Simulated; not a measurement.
**Molecular dynamics, with input and output: CH4Cl3NSi (part 1 of 2)**

System: CH4Cl3NSi, SMILES CN[Si](Cl)(Cl)Cl.
Method: RKS r2SCAN-d4/def2-SVP.

The geometry comes from this level: PBE0-D4/def2-TZVP. Figures and captions count atoms from 1; the log counts them from 0 in places.

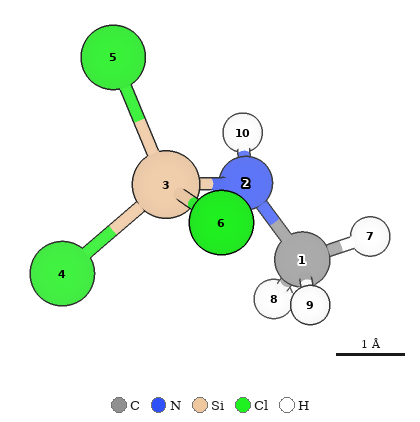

*The input geometry (ball-and-stick view, seen at a tilt; atoms are numbered from 1 in the order of the input).*

**Key numbers**

- outcome: finished
- mean temperature over the second half: 270 K
- trajectory: 50 steps, 50 fs
- ensemble: nve
- temperature in the input: 500 K
- time step: 1 fs
- potential energy (last step): −48021.9239 eV
- mean-field energy (last step): −48021.8368 eV
- dispersion energy (last step): −0.0872 eV
- SCF solution under orbital rotations (last step): stable
- largest force (length of the vector) (last step): 1.948 eV/Å
- dipole moment (last step): 2.78 D
- hardware: 8 threads of Arm Neoverse V2, 23 GiB of memory available, shared host
- wall time: 71 s (CPU time 8.7 min)
- peak memory: 0.53 GiB

So short a trajectory is not equilibrated.

**Input**
```yaml
crystal:
  periodic: [false, false, false]
  atoms:
    - {symbol: C, position_ang: [0.362661, -1.199626, 0.755704]}
    - {symbol: N, position_ang: [0.649575, -0.077052, -0.115897]}
    - {symbol: Si, position_ang: [-0.464403, 1.085464, -0.595751]}
    - {symbol: Cl, position_ang: [-2.031157, 0.346353, -1.680231]}
    - {symbol: Cl, position_ang: [0.523826, 2.443451, -1.739279]}
    - {symbol: Cl, position_ang: [-1.295599, 1.986267, 1.030059]}
    - {symbol: H, position_ang: [1.222978, -1.420215, 1.391636]}
    - {symbol: H, position_ang: [0.092920, -2.105199, 0.202472]}
    - {symbol: H, position_ang: [-0.470552, -0.948709, 1.414685]}
    - {symbol: H, position_ang: [1.492851, -0.161834, -0.660298]}
basis:
  gaussian: {orbitals: def2-SVP}
hamiltonian: {xc: {name: r2SCAN}, dispersion: d4}
md: {timestep: 1 fs, n_steps: 50, ensemble: nve, temperature: 500, initial_velocities: maxwell_boltzmann, seed: 660}
```

Run as:
```bash
dft run in.yaml --threads 8 --pin off --events-out ev --progress --plain --max-ram 18278MiB
```

**What the program printed**
```
Functional definition: r2SCAN
  name "r2SCAN"
  cite "Furness, Kaplan, Ning, Perdew & Sun, J. Phys. Chem. Lett. 11, 8208 (2020) doi:10.1021/acs.jpclett.0c02405"
  cite "Furness, Kaplan, Ning, Perdew & Sun, J. Phys. Chem. Lett. 11, 9248 (2020) doi:10.1021/acs.jpclett.0c03077"
  parent r2scan
  parameter k0 = 0.174
  parameter k1 = 0.065
  parameter a1 = 4.9479
  exchange = r2scan_x(k0 = k0, k1 = k1, a1 = a1)
  correlation = r2scan_c
1343 factors; their error is unknown
mean field evaluation 1: about -48015.3829 eV, gradient 5.6e1 eV
mean field evaluation 2: about -47999.6032 eV, gradient 9.6e1 eV
mean field evaluation 4: about -48022.2217 eV, gradient 4.7e0 eV
mean field evaluation 8: about -48022.2660 eV, gradient 3.0e-1 eV
mean field evaluation 16: about -48022.1743 eV, gradient 5.7e-4 eV
mean field -48022.17428484 eV, -1764.7823543692 hartree, gradient 7.3e-6 eV, S^2 0.000000; 0 other end points of the search recorded, 0 dependent functions left out
the calculation of the forces begins
reference -48022.17429309 eV, -1764.7823546723 hartree; 41, 41 occupied and 79, 79 virtual orbitals, 1343 factors
md step     0: t =     0.00 fs  T =   500.0 K  F+E_penalty+E_count = -48022.26225683 eV  E_kin = 0.517040 eV  conserved = -48021.74521683 eV  (31 SCF iters)
these checks for a lower state are left out or cut short: starts, cluster_reference, orbital_swaps, neighbouring_geometries, increment
1343 factors; their error is unknown
mean field -48022.12127932 eV, -1764.7804064523 hartree, gradient 1.1e-5 eV, S^2 0.000000; 0 other end points of the search recorded, 0 dependent functions left out
the calculation of the forces begins
reference -48022.12128755 eV, -1764.7804067547 hartree; 41, 41 occupied and 79, 79 virtual orbitals, 1343 factors
md step     1: t =     1.00 fs  T =   454.1 K  F+E_penalty+E_count = -48022.20928265 eV  E_kin = 0.469563 eV  conserved = -48021.73971974 eV  (31 SCF iters, 3 dispersion substeps)
[... from here on the SCF iterations and repeated set-up lines of each step are left out, up to the last step ...]
md step     2: t =     2.00 fs  T =   362.0 K  F+E_penalty+E_count = -48022.10721478 eV  E_kin = 0.374342 eV  conserved = -48021.73287252 eV  (32 SCF iters, 3 dispersion substeps)
md step     3: t =     3.00 fs  T =   311.4 K  F+E_penalty+E_count = -48022.05465638 eV  E_kin = 0.322025 eV  conserved = -48021.73263100 eV  (31 SCF iters, 3 dispersion substeps)
md step     4: t =     4.00 fs  T =   312.9 K  F+E_penalty+E_count = -48022.06008655 eV  E_kin = 0.323595 eV  conserved = -48021.73649133 eV  (32 SCF iters, 3 dispersion substeps)
md step     5: t =     5.00 fs  T =   317.3 K  F+E_penalty+E_count = -48022.06768292 eV  E_kin = 0.328119 eV  conserved = -48021.73956401 eV  (32 SCF iters, 3 dispersion substeps)
md step     6: t =     6.00 fs  T =   283.3 K  F+E_penalty+E_count = -48022.03194555 eV  E_kin = 0.292908 eV  conserved = -48021.73903744 eV  (32 SCF iters, 3 dispersion substeps)
md step     7: t =     7.00 fs  T =   225.3 K  F+E_penalty+E_count = -48021.96686500 eV  E_kin = 0.232999 eV  conserved = -48021.73386556 eV  (31 SCF iters, 3 dispersion substeps)
md step     8: t =     8.00 fs  T =   214.5 K  F+E_penalty+E_count = -48021.95208220 eV  E_kin = 0.221798 eV  conserved = -48021.73028443 eV  (32 SCF iters, 3 dispersion substeps)
md step     9: t =     9.00 fs  T =   287.8 K  F+E_penalty+E_count = -48022.03407659 eV  E_kin = 0.297660 eV  conserved = -48021.73641669 eV  (31 SCF iters, 3 dispersion substeps)
md step    10: t =    10.00 fs  T =   368.1 K  F+E_penalty+E_count = -48022.12457130 eV  E_kin = 0.380672 eV  conserved = -48021.74389943 eV  (32 SCF iters, 3 dispersion substeps)
md step    11: t =    11.00 fs  T =   364.6 K  F+E_penalty+E_count = -48022.11834325 eV  E_kin = 0.376996 eV  conserved = -48021.74134770 eV  (32 SCF iters, 3 dispersion substeps)
md step    12: t =    12.00 fs  T =   305.7 K  F+E_penalty+E_count = -48022.04989435 eV  E_kin = 0.316117 eV  conserved = -48021.73377777 eV  (32 SCF iters, 3 dispersion substeps)
md step    13: t =    13.00 fs  T =   284.2 K  F+E_penalty+E_count = -48022.02641151 eV  E_kin = 0.293851 eV  conserved = -48021.73256084 eV  (32 SCF iters, 3 dispersion substeps)
md step    14: t =    14.00 fs  T =   319.9 K  F+E_penalty+E_count = -48022.06821368 eV  E_kin = 0.330752 eV  conserved = -48021.73746184 eV  (32 SCF iters, 3 dispersion substeps)
md step    15: t =    15.00 fs  T =   355.2 K  F+E_penalty+E_count = -48022.10713092 eV  E_kin = 0.367271 eV  conserved = -48021.73986008 eV  (32 SCF iters, 3 dispersion substeps)
md step    16: t =    16.00 fs  T =   353.0 K  F+E_penalty+E_count = -48022.10370880 eV  E_kin = 0.365041 eV  conserved = -48021.73866777 eV  (32 SCF iters, 3 dispersion substeps)
md step    17: t =    17.00 fs  T =   321.4 K  F+E_penalty+E_count = -48022.07041875 eV  E_kin = 0.332329 eV  conserved = -48021.73809014 eV  (31 SCF iters, 3 dispersion substeps)
md step    18: t =    18.00 fs  T =   276.3 K  F+E_penalty+E_count = -48022.02169382 eV  E_kin = 0.285666 eV  conserved = -48021.73602755 eV  (30 SCF iters, 3 dispersion substeps)
md step    19: t =    19.00 fs  T =   252.1 K  F+E_penalty+E_count = -48021.99331574 eV  E_kin = 0.260715 eV  conserved = -48021.73260061 eV  (31 SCF iters, 3 dispersion substeps)
md step    20: t =    20.00 fs  T =   282.4 K  F+E_penalty+E_count = -48022.02803746 eV  E_kin = 0.292005 eV  conserved = -48021.73603210 eV  (32 SCF iters, 3 dispersion substeps)
md step    21: t =    21.00 fs  T =   325.0 K  F+E_penalty+E_count = -48022.07738523 eV  E_kin = 0.336093 eV  conserved = -48021.74129217 eV  (32 SCF iters, 3 dispersion substeps)
md step    22: t =    22.00 fs  T =   318.1 K  F+E_penalty+E_count = -48022.06806022 eV  E_kin = 0.328918 eV  conserved = -48021.73914266 eV  (32 SCF iters, 3 dispersion substeps)
md step    23: t =    23.00 fs  T =   282.3 K  F+E_penalty+E_count = -48022.02597972 eV  E_kin = 0.291899 eV  conserved = -48021.73408108 eV  (32 SCF iters, 3 dispersion substeps)
md step    24: t =    24.00 fs  T =   276.7 K  F+E_penalty+E_count = -48022.02023462 eV  E_kin = 0.286145 eV  conserved = -48021.73408924 eV  (32 SCF iters, 3 dispersion substeps)
md step    25: t =    25.00 fs  T =   308.2 K  F+E_penalty+E_count = -48022.05534210 eV  E_kin = 0.318677 eV  conserved = -48021.73666526 eV  (31 SCF iters, 3 dispersion substeps)
md step    26: t =    26.00 fs  T =   343.9 K  F+E_penalty+E_count = -48022.09419158 eV  E_kin = 0.355626 eV  conserved = -48021.73856571 eV  (32 SCF iters, 3 dispersion substeps)
md step    27: t =    27.00 fs  T =   352.4 K  F+E_penalty+E_count = -48022.10438588 eV  E_kin = 0.364404 eV  conserved = -48021.73998195 eV  (32 SCF iters, 3 dispersion substeps)
md step    28: t =    28.00 fs  T =   318.2 K  F+E_penalty+E_count = -48022.06730003 eV  E_kin = 0.329002 eV  conserved = -48021.73829788 eV  (32 SCF iters, 3 dispersion substeps)
md step    29: t =    29.00 fs  T =   271.0 K  F+E_penalty+E_count = -48022.01347770 eV  E_kin = 0.280285 eV  conserved = -48021.73319288 eV  (31 SCF iters, 3 dispersion substeps)
md step    30: t =    30.00 fs  T =   275.7 K  F+E_penalty+E_count = -48022.01727557 eV  E_kin = 0.285074 eV  conserved = -48021.73220207 eV  (31 SCF iters, 3 dispersion substeps)
md step    31: t =    31.00 fs  T =   337.0 K  F+E_penalty+E_count = -48022.08809080 eV  E_kin = 0.348447 eV  conserved = -48021.73964411 eV  (32 SCF iters, 3 dispersion substeps)
md step    32: t =    32.00 fs  T =   363.3 K  F+E_penalty+E_count = -48022.12032894 eV  E_kin = 0.375722 eV  conserved = -48021.74460714 eV  (31 SCF iters, 3 dispersion substeps)
md step    33: t =    33.00 fs  T =   295.7 K  F+E_penalty+E_count = -48022.04460656 eV  E_kin = 0.305789 eV  conserved = -48021.73881764 eV  (32 SCF iters, 3 dispersion substeps)
md step    34: t =    34.00 fs  T =   204.6 K  F+E_penalty+E_count = -48021.94260064 eV  E_kin = 0.211560 eV  conserved = -48021.73104091 eV  (32 SCF iters, 3 dispersion substeps)
md step    35: t =    35.00 fs  T =   185.1 K  F+E_penalty+E_count = -48021.92428861 eV  E_kin = 0.191454 eV  conserved = -48021.73283489 eV  (32 SCF iters, 3 dispersion substeps)
md step    36: t =    36.00 fs  T =   222.5 K  F+E_penalty+E_count = -48021.96880365 eV  E_kin = 0.230111 eV  conserved = -48021.73869251 eV  (31 SCF iters, 3 dispersion substeps)
md step    37: t =    37.00 fs  T =   241.9 K  F+E_penalty+E_count = -48021.99019705 eV  E_kin = 0.250147 eV  conserved = -48021.74004993 eV  (32 SCF iters, 3 dispersion substeps)
md step    38: t =    38.00 fs  T =   216.9 K  F+E_penalty+E_count = -48021.96182140 eV  E_kin = 0.224241 eV  conserved = -48021.73758022 eV  (32 SCF iters, 3 dispersion substeps)
md step    39: t =    39.00 fs  T =   180.5 K  F+E_penalty+E_count = -48021.92045588 eV  E_kin = 0.186647 eV  conserved = -48021.73380919 eV  (31 SCF iters, 3 dispersion substeps)
md step    40: t =    40.00 fs  T =   187.6 K  F+E_penalty+E_count = -48021.92566498 eV  E_kin = 0.193979 eV  conserved = -48021.73168587 eV  (32 SCF iters, 3 dispersion substeps)
md step    41: t =    41.00 fs  T =   260.0 K  F+E_penalty+E_count = -48022.00507749 eV  E_kin = 0.268820 eV  conserved = -48021.73625749 eV  (32 SCF iters, 3 dispersion substeps)
md step    42: t =    42.00 fs  T =   336.3 K  F+E_penalty+E_count = -48022.09078193 eV  E_kin = 0.347735 eV  conserved = -48021.74304712 eV  (32 SCF iters, 3 dispersion substeps)
md step    43: t =    43.00 fs  T =   337.2 K  F+E_penalty+E_count = -48022.08987177 eV  E_kin = 0.348705 eV  conserved = -48021.74116657 eV  (32 SCF iters, 3 dispersion substeps)
md step    44: t =    44.00 fs  T =   285.8 K  F+E_penalty+E_count = -48022.02949136 eV  E_kin = 0.295526 eV  conserved = -48021.73396522 eV  (32 SCF iters, 3 dispersion substeps)
md step    45: t =    45.00 fs  T =   265.6 K  F+E_penalty+E_count = -48022.00832434 eV  E_kin = 0.274630 eV  conserved = -48021.73369410 eV  (31 SCF iters, 3 dispersion substeps)
md step    46: t =    46.00 fs  T =   284.8 K  F+E_penalty+E_count = -48022.03286814 eV  E_kin = 0.294537 eV  conserved = -48021.73833066 eV  (32 SCF iters, 3 dispersion substeps)
md step    47: t =    47.00 fs  T =   288.7 K  F+E_penalty+E_count = -48022.03794645 eV  E_kin = 0.298586 eV  conserved = -48021.73936008 eV  (32 SCF iters, 3 dispersion substeps)
md step    48: t =    48.00 fs  T =   256.8 K  F+E_penalty+E_count = -48022.00286727 eV  E_kin = 0.265510 eV  conserved = -48021.73735714 eV  (32 SCF iters, 3 dispersion substeps)
md step    49: t =    49.00 fs  T =   211.9 K  F+E_penalty+E_count = -48021.95462530 eV  E_kin = 0.219086 eV  conserved = -48021.73553922 eV  (32 SCF iters, 3 dispersion substeps)
these checks for a lower state are left out or cut short: starts, cluster_reference, orbital_swaps, neighbouring_geometries, increment
1343 factors; their error is unknown
mean field -48021.83678834 eV, -1764.7699516012 hartree, gradient 1.2e-5 eV, S^2 0.000000; 0 other end points of the search recorded, 0 dependent functions left out
the calculation of the forces begins
reference -48021.83679671 eV, -1764.7699519089 hartree; 41, 41 occupied and 79, 79 virtual orbitals, 1343 factors
1343 factors; their error is unknown
mean field evaluation 416: about -48021.5067 eV, gradient 1.3e1 eV
mean field -48021.83678834 eV, -1764.7699516012 hartree, gradient 1.9e-5 eV, S^2 0.000000; 1 other end points of the search recorded, 0 dependent functions left out
the calculation of the forces begins
reference -48021.83679671 eV, -1764.7699519089 hartree; 41, 41 occupied and 79, 79 virtual orbitals, 1343 factors
md step    50: t =    50.00 fs  T =   183.7 K  F+E_penalty+E_count = -48021.92394041 eV  E_kin = 0.189931 eV  conserved = -48021.73400903 eV  (31 SCF iters, 3 dispersion substeps)
```

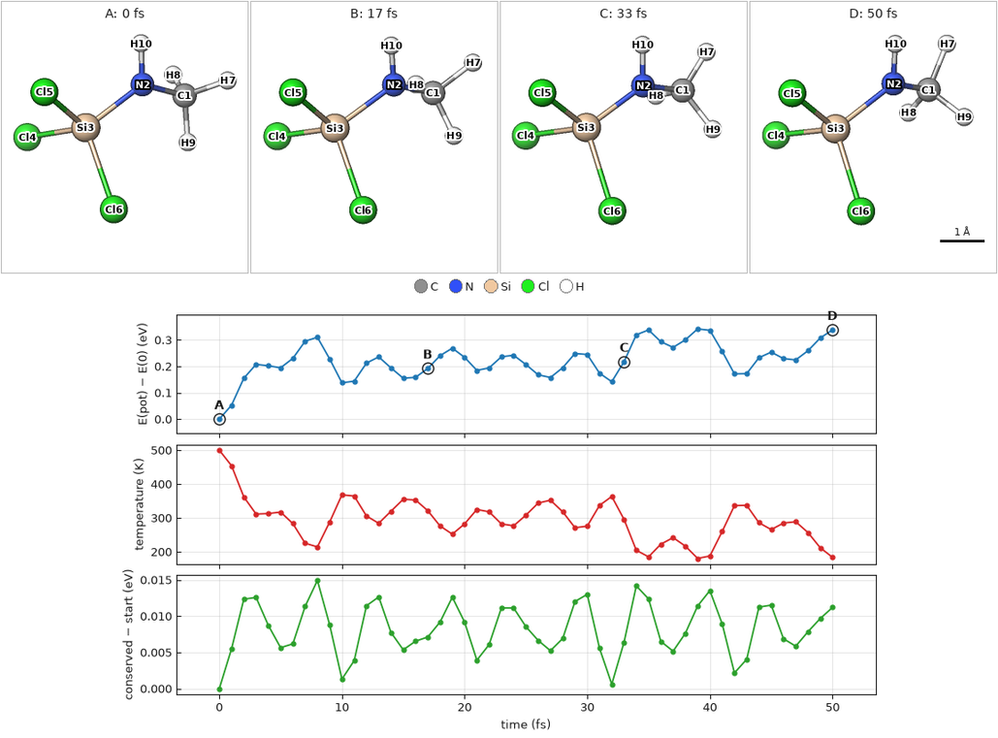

*Frames of the molecular dynamics (ball-and-stick, seen at a tilt) above the curves, on which the letters mark them.*

The trajectory kept here has 51 frames over 50 fs. The temperature starts at 500 K, ranges from 180 to 500 K and averages 270 K over the second half. The potential energy ends 0.338 eV above its first value. The conserved quantity stays within 0.015 eV. After an unweighted best fit of the last frame on the first, the root-mean-square displacement is 0.54 Å, and H7 has moved furthest (0.93 Å).

```
Total energy: -48021.92394878 eV, -1764.7731546884 hartree
Atom 0 at     0.319481    -1.362590     0.620496 Å, force     1.008877    -0.690649    -0.882984 eV/Å
Atom 1 at     0.685274    -0.101740    -0.052007 Å, force    -0.939753     0.516892    -0.829664 eV/Å
Atom 2 at    -0.454697     1.110749    -0.545700 Å, force     0.198296    -1.117463    -0.351435 eV/Å
Atom 3 at    -2.009729     0.253195    -1.700058 Å, force     0.553579     0.366018     0.616790 eV/Å
Atom 4 at     0.509228     2.473939    -1.728722 Å, force     0.121964     0.024824    -0.006900 eV/Å
Atom 5 at    -1.311661     2.107865     1.029903 Å, force    -0.062623    -0.133993     0.001196 eV/Å
Atom 6 at     1.171501    -2.112338     0.364790 Å, force    -1.760363     0.727891     0.406704 eV/Å
Atom 7 at    -0.741453    -1.770807     0.471682 Å, force     1.319282     0.486402    -0.608891 eV/Å
Atom 8 at     0.368038    -1.163002     1.668740 Å, force     0.164879    -0.156393     1.411102 eV/Å
Atom 9 at     1.612777    -0.081823    -0.496443 Å, force    -0.604137    -0.023530     0.244081 eV/Å
Dipole moment:     0.391297    -0.390640     0.168938 e Å
```

**Trajectory as extended XYZ (Å, eV, eV/Å), 20 of the 51 frames kept, from step=0 to step=50**
```
10
Properties=species:S:1:pos:R:3:forces:R:3 step=0 time_fs=0.0 energy=-48022.26226 temperature=500.0
C     0.3627   -1.1996    0.7557    0.0598   0.1610  -0.1373
N     0.6496   -0.0771   -0.1159    0.0129  -0.1800   0.2431
Si   -0.4644    1.0855   -0.5958   -0.0552   0.0669  -0.0416
Cl   -2.0312    0.3464   -1.6802   -0.3286  -0.1695  -0.2333
Cl    0.5238    2.4435   -1.7393    0.2155   0.2896  -0.2381
Cl   -1.2956    1.9863    1.0301   -0.1708   0.1917   0.3603
H     1.2230   -1.4202    1.3916    0.2354  -0.0946   0.2043
H     0.0929   -2.1052    0.2025   -0.0823  -0.3112  -0.1373
H    -0.4706   -0.9487    1.4147   -0.2339   0.0696   0.1976
H     1.4929   -0.1618   -0.6603    0.3472  -0.0235  -0.2178
```
